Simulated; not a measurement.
Field-gradient calculation, with input and output: ScIn26As27 (part 1 of 2)

The run: field-gradient calculation of ScIn26As27 (defect cell, 54 atoms in the cell). Method and program: DFT, PBE, plane-wave PAW, default files, scalar-relativistic, no spin polarisation.

The structure derives from an entry of the Crystallography Open Database. It belongs to a series of runs on one base structure; here: Sc on a In site, charge +0, host positions.

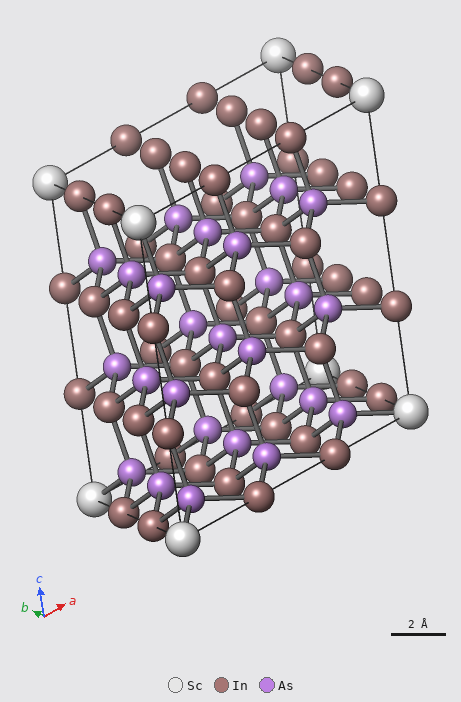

The structure (ball-and-stick view of the cell of the calculation, seen slightly off an axis). An atom can appear more than once, as a periodic image. Near neighbours in the periodic cell (some may lie outside the picture): Sc has 4 As at 2.61 Å; In has 4 As at 2.61 Å; As has 3 In at 2.61 Å and 1 Sc at 2.61 Å; As has 4 In at 2.61 Å.

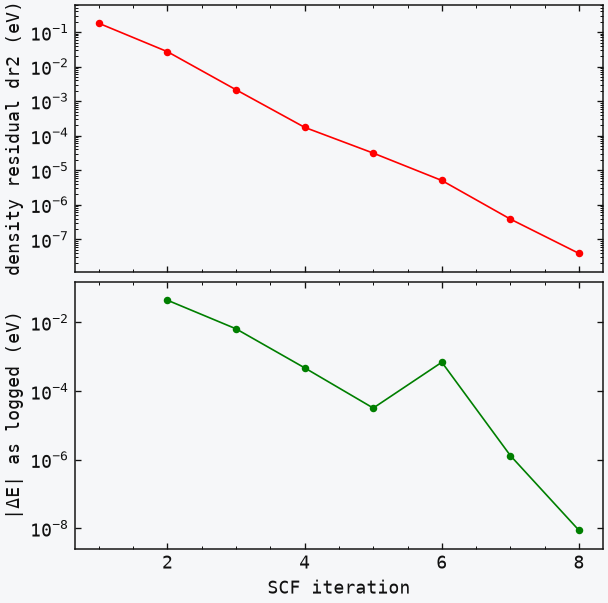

Convergence of the self-consistent field: density residual dr2 and size of the energy change against the SCF iteration. The residual falls at every step.

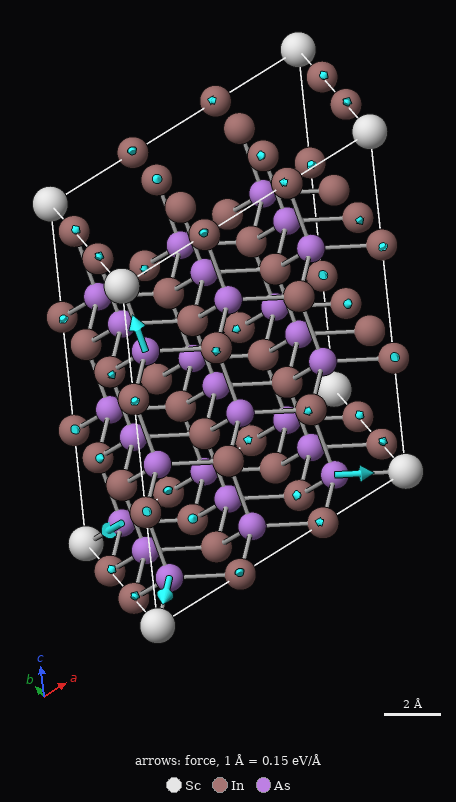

Forces on the atoms as teal arrows (ball-and-stick view of the cell of the calculation, seen slightly off an axis); the smallest are left out. The largest act on As28, As30, As34, As46 (0.22 eV/Å). Atoms are counted from 1 in the order of the input and aren't labelled in the picture. The geometry is not a stationary point of this energy.

The input that produced these results follows, with the program's output.

### The input
```yaml
crystal:
  lattice:
    - [0.0, 9.054, 9.054]
    - [9.054, 0.0, 9.054]
    - [9.054, 9.054, 0.0]
  atoms:
    - { symbol: Sc, position: [0.0, 0.0, 0.0] }
    - { symbol: In, position: [0.0, 0.0, 0.3333333333] }
    - { symbol: In, position: [0.0, 0.0, 0.6666666667] }
    - { symbol: In, position: [0.0, 0.3333333333, 0.0] }
    - { symbol: In, position: [0.0, 0.3333333333, 0.3333333333] }
    - { symbol: In, position: [0.0, 0.3333333333, 0.6666666667] }
    - { symbol: In, position: [0.0, 0.6666666667, 0.0] }
    - { symbol: In, position: [0.0, 0.6666666667, 0.3333333333] }
    - { symbol: In, position: [0.0, 0.6666666667, 0.6666666667] }
    - { symbol: In, position: [0.3333333333, 0.0, 0.0] }
    - { symbol: In, position: [0.3333333333, 0.0, 0.3333333333] }
    - { symbol: In, position: [0.3333333333, 0.0, 0.6666666667] }
    - { symbol: In, position: [0.3333333333, 0.3333333333, 0.0] }
    - { symbol: In, position: [0.3333333333, 0.3333333333, 0.3333333333] }
    - { symbol: In, position: [0.3333333333, 0.3333333333, 0.6666666667] }
    - { symbol: In, position: [0.3333333333, 0.6666666667, 0.0] }
    - { symbol: In, position: [0.3333333333, 0.6666666667, 0.3333333333] }
    - { symbol: In, position: [0.3333333333, 0.6666666667, 0.6666666667] }
    - { symbol: In, position: [0.6666666667, 0.0, 0.0] }
    - { symbol: In, position: [0.6666666667, 0.0, 0.3333333333] }
    - { symbol: In, position: [0.6666666667, 0.0, 0.6666666667] }
    - { symbol: In, position: [0.6666666667, 0.3333333333, 0.0] }
    - { symbol: In, position: [0.6666666667, 0.3333333333, 0.3333333333] }
    - { symbol: In, position: [0.6666666667, 0.3333333333, 0.6666666667] }
    - { symbol: In, position: [0.6666666667, 0.6666666667, 0.0] }
    - { symbol: In, position: [0.6666666667, 0.6666666667, 0.3333333333] }
    - { symbol: In, position: [0.6666666667, 0.6666666667, 0.6666666667] }
    - { symbol: As, position: [0.0833333333, 0.0833333333, 0.0833333333] }
    - { symbol: As, position: [0.0833333333, 0.0833333333, 0.4166666667] }
    - { symbol: As, position: [0.0833333333, 0.0833333333, 0.75] }
    - { symbol: As, position: [0.0833333333, 0.4166666667, 0.0833333333] }
    - { symbol: As, position: [0.0833333333, 0.4166666667, 0.4166666667] }
    - { symbol: As, position: [0.0833333333, 0.4166666667, 0.75] }
    - { symbol: As, position: [0.0833333333, 0.75, 0.0833333333] }
    - { symbol: As, position: [0.0833333333, 0.75, 0.4166666667] }
    - { symbol: As, position: [0.0833333333, 0.75, 0.75] }
    - { symbol: As, position: [0.4166666667, 0.0833333333, 0.0833333333] }
    - { symbol: As, position: [0.4166666667, 0.0833333333, 0.4166666667] }
    - { symbol: As, position: [0.4166666667, 0.0833333333, 0.75] }
    - { symbol: As, position: [0.4166666667, 0.4166666667, 0.0833333333] }
    - { symbol: As, position: [0.4166666667, 0.4166666667, 0.4166666667] }
    - { symbol: As, position: [0.4166666667, 0.4166666667, 0.75] }
    - { symbol: As, position: [0.4166666667, 0.75, 0.0833333333] }
    - { symbol: As, position: [0.4166666667, 0.75, 0.4166666667] }
    - { symbol: As, position: [0.4166666667, 0.75, 0.75] }
    - { symbol: As, position: [0.75, 0.0833333333, 0.0833333333] }
    - { symbol: As, position: [0.75, 0.0833333333, 0.4166666667] }
    - { symbol: As, position: [0.75, 0.0833333333, 0.75] }
    - { symbol: As, position: [0.75, 0.4166666667, 0.0833333333] }
    - { symbol: As, position: [0.75, 0.4166666667, 0.4166666667] }
    - { symbol: As, position: [0.75, 0.4166666667, 0.75] }
    - { symbol: As, position: [0.75, 0.75, 0.0833333333] }
    - { symbol: As, position: [0.75, 0.75, 0.4166666667] }
    - { symbol: As, position: [0.75, 0.75, 0.75] }
kpoints:
  mp_grid: { grid: [2, 2, 2] }
scf:
  occupations: { method: fermi_dirac, width: 0.01 }
hamiltonian:
  xc: pbe
  pseudopotentials: { kind: paw }
output:
  forces: true
  stress: true
  populations: true
  efg:
    quadrupole_moments_barn: { Sc: -0.22, In: 0.772, As: 0.311 }
    contact_densities: true
```

Run as:
```bash
dft run input.yaml --threads 4 --pin off --max-ram 10240MiB --backend cpu --events-out ev --progress --plain --runs-dir out
```

### Log
```
In: output.efg is read without spin–orbit coupling, which moves field gradients at and beside such atoms by some per cent and up to a factor of two; PAW files take it under magnetization.noncollinear and magnetization.spin_orbit
Engine: dft, aarch64-unknown-linux-gnu
Pseudopotentials: kind: paw
Pseudopotential: Sc, paw, valence charge 11, recommended cutoff 420 eV (normal), Sc.paw
Pseudopotential: In, paw, valence charge 13, recommended cutoff 420 eV (normal), In.paw
Pseudopotential: As, paw, valence charge 15, recommended cutoff 420 eV (normal), As.paw
Functional definition: PBE
  parameter kappa = 0.804
  parameter beta = 0.06672455060314922
  exchange = pbe_x(kappa = kappa, mu = beta*pi^2/3)
  correlation = pbe_c(beta = beta)
Crystal: 54 atoms, lattice volume = 1484.402 Å³
Basis set: ecut = 420 eV, 29003 PW (Γ), exchange–correlation on 180×180×180 points (8 copies of the dense FFT grid, shifted against one another)
Bands: 453, of which v1, the nominal top of the filled ones, is band 377 counted from 1 (376 counted from 0)
Symmetry: 24 space group operations
Space group: F-43m (ITA 216), of the structure as read, at distance tolerance 1.1e-4 Å
k-points: 3 of 8
Non-local potential: Sc, projectors of the file, l = 0: 3, l = 1: 2, l = 2: 3, l = 3: 1
Non-local potential: In, projectors of the file, l = 0: 2, l = 1: 2, l = 2: 2, l = 3: 2
Non-local potential: As, projectors of the file, l = 0: 2, l = 1: 2, l = 2: 3, l = 3: 1
PAW form: soft (Blöchl's): semilocal exchange-correlation on the pseudo side does not see the compensation charge
PAW one-centre angular grid: Sc, 590 points (default); XC on 64 Gauss nodes
PAW one-centre angular grid: In, 590 points (default); XC on 64 Gauss nodes
PAW one-centre angular grid: As, 590 points (default); XC on 64 Gauss nodes
Initial density: superposition of atomic densities (neutral atoms: chi_scale 0, normalization atom), corrected by the library's trained network
Initial wavefunctions: pseudopotential atomic-orbital guess
Functional: x = pbe(κ = 0.804, μ = 0.2195149727645171), c = pbe(β = 0.06672455060314922)
SCF iter   1: F=—  HF=-278807.885803 eV  |F-HF|=—  |Δ(HF+E_count)|=         —  Δρ=2.16e-3  dr2=1.80e-1  ethr=1.77e-3  ⟨swp⟩=6.0  Hψ=5299  notcnv=0  defer=41
preconditioner: auto → LDOS  [insulator: Δε(μ)=1.046 eV  Ē_g=13.634 eV  σ=0.010 eV  W_gap=0.69  n_scr=338 (ndim 8)  ℏωp=21.0 eV  f_vac=0.103  D(μ)=17.71/eV (n_scr^D=64)  ε∞_Penn≈3.4  β→1.0]
SCF iter   2: F=—  HF=-278807.841376 eV  |F-HF|=—  |Δ(HF+E_count)|=   4.44e-2  Δρ=9.20e-4  dr2=2.71e-2  ethr=2.39e-5  ⟨swp⟩=3.0  Hψ=1930  notcnv=0  defer=205
SCF iter   3: F=—  HF=-278807.834853 eV  |F-HF|=—  |Δ(HF+E_count)|=   6.52e-3  Δρ=2.08e-4  dr2=2.14e-3  ethr=3.60e-6  ⟨swp⟩=2.0  Hψ=2305  notcnv=0  defer=205
SCF iter   4: F=—  HF=-278807.834377 eV  |F-HF|=—  |Δ(HF+E_count)|=   4.76e-4  Δρ=5.96e-5  dr2=1.75e-4  ethr=2.84e-7  ⟨swp⟩=2.0  Hψ=2304  notcnv=0  defer=205
SCF iter   5: F=—  HF=-278807.834345 eV  |F-HF|=—  |Δ(HF+E_count)|=   3.21e-5  Δρ=2.44e-5  dr2=3.14e-5  ethr=2.32e-8  ⟨swp⟩=2.0  Hψ=2283  notcnv=0  defer=205
SCF iter   6: F=—  HF=-278807.835039 eV  |F-HF|=—  |Δ(HF+E_count)|=   6.94e-4  Δρ=1.01e-5  dr2=5.06e-6  ethr=4.16e-9  ⟨swp⟩=2.0  Hψ=2083  notcnv=0  defer=205
SCF iter   7: F=—  HF=-278807.835038 eV  |F-HF|=—  |Δ(HF+E_count)|=   1.32e-6  Δρ=3.03e-6  dr2=3.85e-7  ethr=6.71e-10  ⟨swp⟩=2.0  Hψ=1869  notcnv=0  defer=205
SCF iter   8: F=-278807.835038 eV  HF=-278807.835038 eV  |F-HF|=2.15e-8  |Δ(HF+E_count)|=   8.79e-9  Δρ=1.09e-6  dr2=3.91e-8  ethr=1.33e-11  ⟨swp⟩=11.0  Hψ=6767  notcnv=0
SCF 1 converged in 8 iterations: F = -278807.835038 eV  dr2 = 3.91e-8
  greatest PAW one-centre occupation: 0.999 electrons in one spin orbital (limit 2), on the As atom at site 28 (counted from 0), in its partial waves of l = 2
SCF converged after 8 iterations
Free energy (F): -278807.835038 eV
Harris-Foulkes:  -278807.835038 eV  (|F-HF|=2.15e-8)
Internal energy: -278807.829441 eV  (E = F + TS)
E sigma→0 (E₀):  -278807.832240 eV
Entropy (-TS):   -0.005596 eV (-0.104 meV/atom)
Fermi energy:    7.828528 eV
--- Per-component energies (eV) ---
  E_band       = -8508.418429
  E_kinetic    = 9399.400672
  E_local      = -88030.036928  (includes V_loc(G=0)·N_el)
  E_nonlocal   = -8472.590482
  E_hartree    = 42612.253341
  E_xc         = -7849.127610
  E_vxc        = -4863.125491  (∫ρ·V_xc dr)
  E_paw        = -158551.628894  (= ΣΔE_a)
  E_vpaw       = -1766.580829  (= ΣTr[D̂ρ^β])
  E_aug_tail   = 0.000926  (compensation charges beyond the density's cutoff)
  E_ewald      = -67916.100466
  E_smearing   = -0.005596  (= −TS)
  E_closure    = -0.000000  (closes the sum)
  Σ components = -278807.835038   (vs F -278807.835038, Δ=0.00e0)
--- Forces (eV/Å), atoms counted from 1 ---
  atom   1  Sc     0.00000000    -0.00000000    -0.00000000
  atom   2  In     0.01711414     0.01711414     0.04186598
  atom   3  In    -0.01711414    -0.01711414     0.04186598
  atom   4  In     0.01711414     0.04186598     0.01711414
  atom   5  In     0.00192469    -0.00192469    -0.00192469
  atom   6  In    -0.04186598    -0.01711414     0.01711414
  atom   7  In    -0.01711414     0.04186598    -0.01711414
  atom   8  In    -0.04186598     0.01711414    -0.01711414
  atom   9  In     0.00172777    -0.00172777    -0.00172777
  atom  10  In     0.04186598     0.01711414     0.01711414
  atom  11  In    -0.00192469     0.00192469    -0.00192469
  atom  12  In    -0.01711414    -0.04186598     0.01711414
  atom  13  In    -0.00192469    -0.00192469     0.00192469
  atom  14  In     0.00192469     0.00192469     0.00192469
  atom  15  In     0.00000000    -0.00000000    -0.00004251
  atom  16  In    -0.01711414     0.01711414    -0.04186598
  atom  17  In     0.00000000    -0.00004251     0.00000000
  atom  18  In     0.00004251    -0.00000000     0.00000000
  atom  19  In     0.04186598    -0.01711414    -0.01711414
  atom  20  In     0.01711414    -0.04186598    -0.01711414
  atom  21  In    -0.00172777     0.00172777    -0.00172777
  atom  22  In     0.01711414    -0.01711414    -0.04186598
  atom  23  In    -0.00004251    -0.00000000     0.00000000
  atom  24  In     0.00000000     0.00004251     0.00000000
  atom  25  In    -0.00172777    -0.00172777     0.00172777
  atom  26  In     0.00000000    -0.00000000     0.00004251
  atom  27  In     0.00172777     0.00172777     0.00172777
  atom  28  As    -0.12965274    -0.12965274    -0.12965274
  atom  29  As    -0.00000000     0.00000000    -0.02971267
  atom  30  As     0.12965274     0.12965274    -0.12965274
  atom  31  As    -0.00000000    -0.02971267     0.00000000
  atom  32  As     0.02971267     0.00000000    -0.00000000
  atom  33  As     0.00072069    -0.00072069     0.00149009
  atom  34  As     0.12965274    -0.12965274     0.12965274
  atom  35  As     0.00072069     0.00149009    -0.00072069
  atom  36  As    -0.00149009    -0.00072069    -0.00072069
  atom  37  As    -0.02971267     0.00000000    -0.00000000
  atom  38  As    -0.00000000     0.02971267     0.00000000
  atom  39  As    -0.00072069     0.00072069     0.00149009
  atom  40  As    -0.00000000     0.00000000     0.02971267
  atom  41  As     0.00026056     0.00026056     0.00026056
  atom  42  As    -0.00026056    -0.00026056     0.00026056
  atom  43  As    -0.00072069     0.00149009     0.00072069
  atom  44  As    -0.00026056     0.00026056    -0.00026056
  atom  45  As    -0.00149009     0.00072069     0.00072069
  atom  46  As    -0.12965274     0.12965274     0.12965274
  atom  47  As     0.00149009     0.00072069    -0.00072069
  atom  48  As    -0.00072069    -0.00149009    -0.00072069
  atom  49  As     0.00149009    -0.00072069     0.00072069
  atom  50  As     0.00026056    -0.00026056    -0.00026056
  atom  51  As     0.00072069    -0.00149009     0.00072069
  atom  52  As    -0.00072069    -0.00072069    -0.00149009
  atom  53  As     0.00072069     0.00072069    -0.00149009
  atom  54  As    -0.00000000     0.00000000     0.00000000
  max |Σ_I F_I| component: 9.38e-16 eV/Å
--- Stress (GPa, compression-positive) ---
        4.277819       0.000000      -0.000000
       -0.000000       4.277819       0.000000
       -0.000000       0.000000       4.277819
  P = ⅓ Tr σ = 4.2778 GPa (42.778 kbar)
--- PAW observables at the nuclei: V_zz in 10²¹ V/m², potentials from the cell's mean, atoms counted from 1 ---
  atom   1  Sc V_zz =    +0.000000   η = 0.0000   by run symmetry: forbidden   C_q = -0.0000 MHz
            electrostatic potential = -2368.239626 V   contact ρ = 48560.002258 e/Å³
  atom   2  In V_zz =    +0.603639   η = 0.5813   by run symmetry: allowed   C_q = +11.2681 MHz
            electrostatic potential = -7936.838527 V   contact ρ = 1133011.055470 e/Å³
  atom   3  In V_zz =    +0.603639   η = 0.5813   by run symmetry: allowed   C_q = +11.2681 MHz
            electrostatic potential = -7936.838527 V   contact ρ = 1133011.055470 e/Å³
  atom   4  In V_zz =    +0.603639   η = 0.5813   by run symmetry: allowed   C_q = +11.2681 MHz
            electrostatic potential = -7936.838527 V   contact ρ = 1133011.055470 e/Å³
  atom   5  In V_zz =    -0.027645   η = 0.0000   by run symmetry: allowed   C_q = -0.5161 MHz
            electrostatic potential = -7936.839663 V   contact ρ = 1133011.452660 e/Å³
  atom   6  In V_zz =    +0.603639   η = 0.5813   by run symmetry: allowed   C_q = +11.2681 MHz
            electrostatic potential = -7936.838527 V   contact ρ = 1133011.055470 e/Å³
  atom   7  In V_zz =    +0.603639   η = 0.5813   by run symmetry: allowed   C_q = +11.2681 MHz
            electrostatic potential = -7936.838527 V   contact ρ = 1133011.055470 e/Å³
  atom   8  In V_zz =    +0.603639   η = 0.5813   by run symmetry: allowed   C_q = +11.2681 MHz
            electrostatic potential = -7936.838527 V   contact ρ = 1133011.055470 e/Å³
  atom   9  In V_zz =    -0.022351   η = 0.0000   by run symmetry: allowed   C_q = -0.4172 MHz
            electrostatic potential = -7936.837611 V   contact ρ = 1133011.239295 e/Å³
  atom  10  In V_zz =    +0.603639   η = 0.5813   by run symmetry: allowed   C_q = +11.2681 MHz
            electrostatic potential = -7936.838527 V   contact ρ = 1133011.055470 e/Å³
  atom  11  In V_zz =    -0.027645   η = 0.0000   by run symmetry: allowed   C_q = -0.5161 MHz
            electrostatic potential = -7936.839663 V   contact ρ = 1133011.452660 e/Å³
  atom  12  In V_zz =    +0.603639   η = 0.5813   by run symmetry: allowed   C_q = +11.2681 MHz
            electrostatic potential = -7936.838527 V   contact ρ = 1133011.055470 e/Å³
  atom  13  In V_zz =    -0.027645   η = 0.0000   by run symmetry: allowed   C_q = -0.5161 MHz
            electrostatic potential = -7936.839663 V   contact ρ = 1133011.452660 e/Å³
  atom  14  In V_zz =    -0.027645   η = 0.0000   by run symmetry: allowed   C_q = -0.5161 MHz
            electrostatic potential = -7936.839663 V   contact ρ = 1133011.452660 e/Å³
  atom  15  In V_zz =    -0.003923   η = 0.8149   by run symmetry: allowed   C_q = -0.0732 MHz
            electrostatic potential = -7936.841686 V   contact ρ = 1133011.543643 e/Å³
  atom  16  In V_zz =    +0.603639   η = 0.5813   by run symmetry: allowed   C_q = +11.2681 MHz
            electrostatic potential = -7936.838527 V   contact ρ = 1133011.055470 e/Å³
  atom  17  In V_zz =    -0.003923   η = 0.8149   by run symmetry: allowed   C_q = -0.0732 MHz
            electrostatic potential = -7936.841686 V   contact ρ = 1133011.543643 e/Å³
  atom  18  In V_zz =    -0.003923   η = 0.8149   by run symmetry: allowed   C_q = -0.0732 MHz
            electrostatic potential = -7936.841686 V   contact ρ = 1133011.543643 e/Å³
  atom  19  In V_zz =    +0.603639   η = 0.5813   by run symmetry: allowed   C_q = +11.2681 MHz
            electrostatic potential = -7936.838527 V   contact ρ = 1133011.055470 e/Å³
  atom  20  In V_zz =    +0.603639   η = 0.5813   by run symmetry: allowed   C_q = +11.2681 MHz
            electrostatic potential = -7936.838527 V   contact ρ = 1133011.055470 e/Å³
  atom  21  In V_zz =    -0.022351   η = 0.0000   by run symmetry: allowed   C_q = -0.4172 MHz
            electrostatic potential = -7936.837611 V   contact ρ = 1133011.239295 e/Å³
  atom  22  In V_zz =    +0.603639   η = 0.5813   by run symmetry: allowed   C_q = +11.2681 MHz
            electrostatic potential = -7936.838527 V   contact ρ = 1133011.055470 e/Å³
  atom  23  In V_zz =    -0.003923   η = 0.8149   by run symmetry: allowed   C_q = -0.0732 MHz
            electrostatic potential = -7936.841686 V   contact ρ = 1133011.543643 e/Å³
  atom  24  In V_zz =    -0.003923   η = 0.8149   by run symmetry: allowed   C_q = -0.0732 MHz
            electrostatic potential = -7936.841686 V   contact ρ = 1133011.543643 e/Å³
  atom  25  In V_zz =    -0.022351   η = 0.0000   by run symmetry: allowed   C_q = -0.4172 MHz
            electrostatic potential = -7936.837611 V   contact ρ = 1133011.239295 e/Å³
  atom  26  In V_zz =    -0.003923   η = 0.8149   by run symmetry: allowed   C_q = -0.0732 MHz
            electrostatic potential = -7936.841686 V   contact ρ = 1133011.543643 e/Å³
  atom  27  In V_zz =    -0.022351   η = 0.0000   by run symmetry: allowed   C_q = -0.4172 MHz
            electrostatic potential = -7936.837611 V   contact ρ = 1133011.239295 e/Å³
```

The run behind this (54 atoms in its input) took 1.8 min of wall time on 4 threads of Arm Neoverse V1, with a peak memory of 8.6 GiB. The machine was shared with other jobs. The program was a development build.
